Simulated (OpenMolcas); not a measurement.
## Run report: Fe³⁺, multiconfigurational calculation

- system: Fe³⁺, among 6 point charges of −1.5 e at 1.83 Å, octahedron (Oh), whose field is part of the energies.
- method: state-averaged SS-CASPT2, IPEA shift 0.25, imaginary shift 0.1 hartree, closed shells 3s 3p correlated, active space 5 electrons in the shell 3d, basis ANO-RCC-VTZP, DKH2 scalar Hamiltonian, spin-orbit coupling by RASSI with atomic mean-field integrals (OpenMolcas)

## The input
```
&GATEWAY
Coord
1

Fe 0.0 0.0 0.0
Basis=ANO-RCC-VTZP
Group=XYZ
NoMove
AngMom=0.0 0.0 0.0
AMFI
XField
3 Angstrom 0
1.830000 0.000000 0.000000 -1.500000
0.000000 1.830000 0.000000 -1.500000
0.000000 0.000000 1.830000 -1.500000
&SEWARD
&RASSCF
FileOrb=start.orb
Symmetry=1
Spin=6
nActEl=5 0 0
Inactive=3 6
Ras2=5 0
CIRoot=1 1 1
SDav=1
CIMx=300
Iter=120 100
PrWF=0.3
OrbListing=Nothing
MaxOrb=0
>>> COPY $Project.JobIph JOB001
&RASSCF
FileOrb=start.orb
Symmetry=1
Spin=4
nActEl=5 0 0
Inactive=3 6
Ras2=5 0
CIRoot=24 24 1
SDav=24
CIMx=300
Iter=120 100
PrWF=0.3
OrbListing=Nothing
MaxOrb=0
>>> COPY $Project.JobIph JOB002
&RASSCF
FileOrb=start.orb
Symmetry=1
Spin=2
nActEl=5 0 0
Inactive=3 6
Ras2=5 0
CIRoot=75 75 1
SDav=75
CIMx=300
Iter=120 100
PrWF=0.3
OrbListing=Nothing
MaxOrb=0
>>> COPY $Project.JobIph JOB003
&RASSI
NrOfJobIphs=3 1 24 75
1
1 2 3 4 5 6 7 8 9 10 11 12 13 14 15 16 17 18 19 20 21 22 23 24
1 2 3 4 5 6 7 8 9 10 11 12 13 14 15 16 17 18 19 20 21 22 23 24 25 26 27
28 29 30 31 32 33 34 35 36 37 38 39 40 41 42 43 44 45 46 47 48 49 50 51
52 53 54 55 56 57 58 59 60 61 62 63 64 65 66 67 68 69 70 71 72 73 74 75
IphNames
JOB001
JOB002
JOB003
EJob
SpinOrbit
DIPRint=1.0
SOCoupling=1000.0
Subsets=2
Property=9
'ANGMOM' 1 'ANGMOM' 2 'ANGMOM' 3 'MLTPL  1' 1 'MLTPL  1' 2 'MLTPL  1' 3
'AMFI' 1 'AMFI' 2 'AMFI' 3
SOProperty=3
'ANGMOM' 1 'ANGMOM' 2 'ANGMOM' 3
>>> COPY JOB001 $Project.JobIph
&CASPT2
Multistate=1 1
Frozen=2 3
IPEA=0.25
Imaginary=0.1
MaxIter=60
WThr=0.0 0.3 0.05
PrWF=0.5
NoMix
>>> COPY JOB002 $Project.JobIph
&CASPT2
Multistate=24 1 2 3 4 5 6 7 8 9 10 11 12 13 14 15 16 17 18 19 20 21 22
23 24
NoMult
Frozen=2 3
IPEA=0.25
Imaginary=0.1
MaxIter=60
WThr=0.0 0.3 0.05
PrWF=0.5
NoMix
>>> COPY JOB003 $Project.JobIph
&CASPT2
Multistate=75 1 2 3 4 5 6 7 8 9 10 11 12 13 14 15 16 17 18 19 20 21 22
23 24 25 26 27 28 29 30 31 32 33 34 35 36 37 38 39 40 41 42 43 44 45 46
47 48 49 50 51 52 53 54 55 56 57 58 59 60 61 62 63 64 65 66 67 68 69 70
71 72 73 74 75
NoMult
Frozen=2 3
IPEA=0.25
Imaginary=0.1
MaxIter=60
WThr=0.0 0.3 0.05
PrWF=0.5
NoMix
```

The file start.orb holds starting orbitals from an earlier step. A driver script formed the levels outside the program, from RASSI's spin-orbit matrix and the CASPT2 energies (for multi-state variants, the effective Hamiltonian), averaged over the components of each term or state. The log and the time are those of the CASPT2 step.

## Log (extracts)
```
--- CASPT2 ---
Orbital specifications:
      -----------------------

      Symmetry species                           1   2
                                                ag  au
      Frozen orbitals                            2   3
      Inactive orbitals                          1   3
      Active orbitals                            5   0
      Secondary orbitals                        22  23
      Deleted orbitals                           0   0
      Number of basis functions                 30  29
Type of calculation                        SS-CASPT2
      Fock operator                              state-specific
      IPEA shift                                 0.25
      Real shift                                 0.00
      Imaginary shift                            0.10
      The input orbitals will be transformed to quasi-canonical
Reference energy:       -1277.2969057333
      E2 (Non-variational):      -0.3745061317
      Shift correction:          -0.0000667421
      E2 (Variational):          -0.3745728739
      Total energy:           -1277.6714786072
      Residual norm:              0.0000000620
      Reference weight:           0.95749
      Contributions to the CASPT2 correlation energy
      Active & Virtual Only:         -0.0731925911
      One Inactive Excited:          -0.1974404653
      Two Inactive Excited:          -0.1038730754
::    CASPT2 Root  1     Total energy:  -1277.67147861
--- CASPT2 ---
Orbital specifications:
      -----------------------

      Symmetry species                           1   2
                                                ag  au
      Frozen orbitals                            2   3
      Inactive orbitals                          1   3
      Active orbitals                            5   0
      Secondary orbitals                        22  23
      Deleted orbitals                           0   0
      Number of basis functions                 30  29
Type of calculation                        SS-CASPT2
      Fock operator                              state-specific
      IPEA shift                                 0.25
      Real shift                                 0.00
      Imaginary shift                            0.10
      The input orbitals will be transformed to quasi-canonical
Reference energy:       -1277.1340833338
      E2 (Non-variational):      -0.3902622413
      Shift correction:          -0.0000846035
      E2 (Variational):          -0.3903468448
      Total energy:           -1277.5244301787
      Residual norm:              0.0000002138
      Reference weight:           0.95463
      Contributions to the CASPT2 correlation energy
      Active & Virtual Only:         -0.0830951143
      One Inactive Excited:          -0.2014361188
      Two Inactive Excited:          -0.1057310082
Reference energy:       -1277.1340833338
      E2 (Non-variational):      -0.3912322071
      Shift correction:          -0.0000833503
      E2 (Variational):          -0.3913155574
      Total energy:           -1277.5253988912
      Residual norm:              0.0000002389
      Reference weight:           0.95440
      Contributions to the CASPT2 correlation energy
      Active & Virtual Only:         -0.0835050325
      One Inactive Excited:          -0.2018200267
      Two Inactive Excited:          -0.1059071479
::    CASPT2 Root  1     Total energy:  -1277.52443018
::    CASPT2 Root  2     Total energy:  -1277.52539889
::    CASPT2 Root  3     Total energy:  -1277.52514339
::    CASPT2 Root  4     Total energy:  -1277.52132278
::    CASPT2 Root  5     Total energy:  -1277.52132219
::    CASPT2 Root  6     Total energy:  -1277.52132341
::    CASPT2 Root  7     Total energy:  -1277.51941998
::    CASPT2 Root  8     Total energy:  -1277.51934959
::    CASPT2 Root  9     Total energy:  -1277.51802444
::    CASPT2 Root 10     Total energy:  -1277.49049774
::    CASPT2 Root 11     Total energy:  -1277.49078594
::    CASPT2 Root 12     Total energy:  -1277.48969926
::    CASPT2 Root 13     Total energy:  -1277.49153743
::    CASPT2 Root 14     Total energy:  -1277.49173641
::    CASPT2 Root 15     Total energy:  -1277.49178761
::    CASPT2 Root 16     Total energy:  -1277.48825327
::    CASPT2 Root 17     Total energy:  -1277.48827916
::    CASPT2 Root 18     Total energy:  -1277.42364390
::    CASPT2 Root 19     Total energy:  -1277.42335551
::    CASPT2 Root 20     Total energy:  -1277.42313640
::    CASPT2 Root 21     Total energy:  -1277.41956281
::    CASPT2 Root 22     Total energy:  -1277.41668961
::    CASPT2 Root 23     Total energy:  -1277.41668370
::    CASPT2 Root 24     Total energy:  -1277.41677130
--- CASPT2 ---
Orbital specifications:
      -----------------------

      Symmetry species                           1   2
                                                ag  au
      Frozen orbitals                            2   3
      Inactive orbitals                          1   3
      Active orbitals                            5   0
      Secondary orbitals                        22  23
      Deleted orbitals                           0   0
      Number of basis functions                 30  29
Type of calculation                        SS-CASPT2
      Fock operator                              state-specific
      IPEA shift                                 0.25
      Real shift                                 0.00
      Imaginary shift                            0.10
      The input orbitals will be transformed to quasi-canonical
Reference energy:       -1277.0643478497
      E2 (Non-variational):      -0.3930430360
      Shift correction:          -0.0000987399
      E2 (Variational):          -0.3931417759
      Total energy:           -1277.4574896256
      Residual norm:              0.0000009131
      Reference weight:           0.95400
      Contributions to the CASPT2 correlation energy
      Active & Virtual Only:         -0.0833992809
      One Inactive Excited:          -0.2099696108
      Two Inactive Excited:          -0.0996741442
Reference energy:       -1277.0643478497
      E2 (Non-variational):      -0.3930333003
      Shift correction:          -0.0000987576
      E2 (Variational):          -0.3931320579
      Total energy:           -1277.4574799076
      Residual norm:              0.0000009065
      Reference weight:           0.95400
      Contributions to the CASPT2 correlation energy
      Active & Virtual Only:         -0.0833970853
      One Inactive Excited:          -0.2099628758
      Two Inactive Excited:          -0.0996733392
::    CASPT2 Root  1     Total energy:  -1277.45748963
::    CASPT2 Root  2     Total energy:  -1277.45747991
::    CASPT2 Root  3     Total energy:  -1277.45743210
::    CASPT2 Root  4     Total energy:  -1277.45551378
::    CASPT2 Root  5     Total energy:  -1277.45315366
::    CASPT2 Root  6     Total energy:  -1277.45375902
::    CASPT2 Root  7     Total energy:  -1277.45375929
::    CASPT2 Root  8     Total energy:  -1277.45296473
::    CASPT2 Root  9     Total energy:  -1277.45294673
::    CASPT2 Root 10     Total energy:  -1277.45378313
::    CASPT2 Root 11     Total energy:  -1277.45096221
::    CASPT2 Root 12     Total energy:  -1277.45107395
::    CASPT2 Root 13     Total energy:  -1277.44853488
::    CASPT2 Root 14     Total energy:  -1277.44130353
::    CASPT2 Root 15     Total energy:  -1277.44130341
::    CASPT2 Root 16     Total energy:  -1277.44166760
::    CASPT2 Root 17     Total energy:  -1277.43539521
::    CASPT2 Root 18     Total energy:  -1277.43545712
::    CASPT2 Root 19     Total energy:  -1277.42764257
::    CASPT2 Root 20     Total energy:  -1277.42786559
::    CASPT2 Root 21     Total energy:  -1277.42786787
::    CASPT2 Root 22     Total energy:  -1277.41893958
::    CASPT2 Root 23     Total energy:  -1277.41885422
::    CASPT2 Root 24     Total energy:  -1277.41968660
::    CASPT2 Root 25     Total energy:  -1277.41980768
::    CASPT2 Root 26     Total energy:  -1277.40666178
::    CASPT2 Root 27     Total energy:  -1277.40665342
::    CASPT2 Root 28     Total energy:  -1277.40673050
::    CASPT2 Root 29     Total energy:  -1277.40433432
::    CASPT2 Root 30     Total energy:  -1277.40408211
```

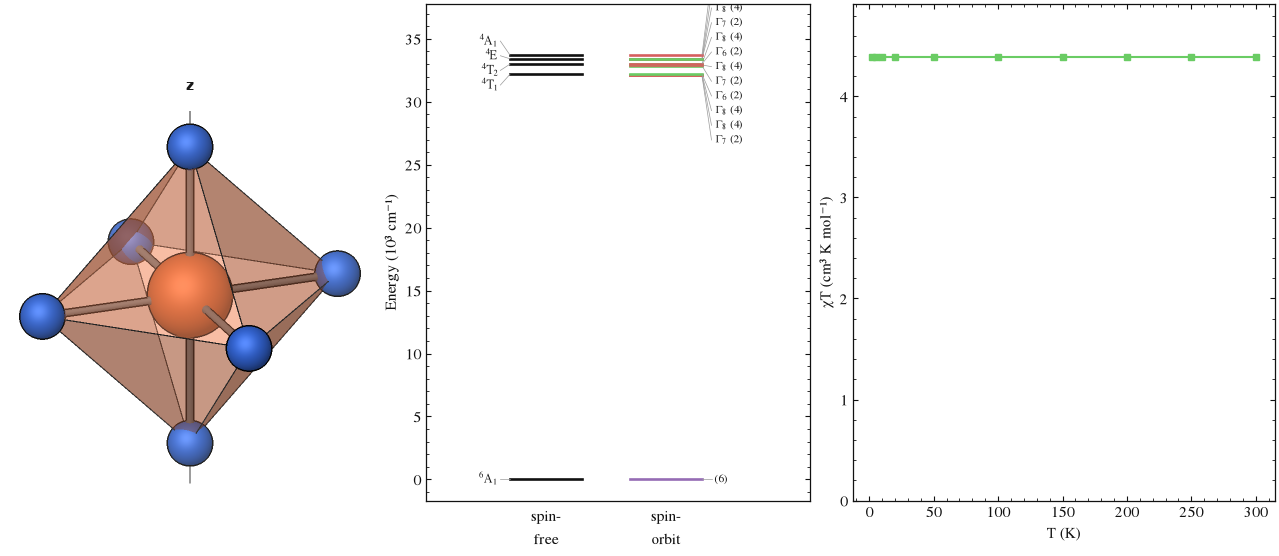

Fig. 1: Fe³⁺ (3d⁵) among 6 point charges of −1.5 e at 1.83 Å, arranged as: octahedron (Oh), with its levels and susceptibility. Labels give the representation in O, Td, D4 or D3 as the site allows (double group for half-integer spin) where it could be assigned and, in brackets, the degeneracy; spin-free states, where drawn, share the zero of the spin-orbit levels. Powder susceptibility by Van Vleck's formula. The ground level is 6-fold degenerate, 100 % from states of spin multiplicity 6. The next level lies at 32,100 cm⁻¹ (Γ₇). The lowest spin-free state is ⁶A₁, from the free-ion S term. χT is 4.39 cm³ K mol⁻¹ at 2 K and 4.39 at 300 K, an effective moment of 5.92 μB.

## Results in brief

| quantity | value |
| --- | --- |
| outcome | converged; degenerate states are split by up to 238 cm⁻¹ |
| energy of the lowest spin-free term | −1277.67148 hartree |
| energy of the lowest spin-orbit level | −1277.67162 hartree |
| CASPT2 correlation energy | −0.3746 hartree |
| largest spread among components of a term | 238.5 cm⁻¹ |
| lowest reference weight | 0.944 |
| hardware | 1 CPU thread, shared host |
| wall time | 11 s |

## Remarks

The components of ⁴T1, which symmetry makes degenerate, are split by 238 cm⁻¹ in CASPT2, and those of 12 more by over 50 cm⁻¹. This is an artefact; the levels of such states rest on averages and are uncertain by about as much. Caveats: point charges lack covalency, field too small at true ligand charges; small active space favours high spin, ground spin may be wrong.
